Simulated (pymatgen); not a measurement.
# Telling a substance by its powder lines

The powder pattern below belongs to one of these crystals of the rock salt type: CaO (a = 4.81 Å), TiC (a = 4.33 Å), KCl (a = 6.29 Å) or LiF (a = 4.03 Å). It was simulated for X-rays of 1.39222 Å. Which one?

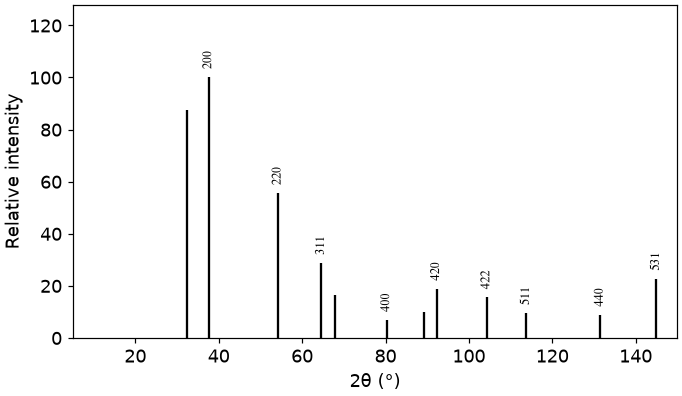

**Answer.** (220) stands at 2θ = 54.25°, so d = 1.3922 / (2 sin 27.125°) = 1.527 Å and a = d√8 = 4.32 Å. That is TiC.

Measured cost: 2.8 s on 1 thread of Arm Neoverse N1, shared host (pymatgen, X-ray powder pattern, TiC).
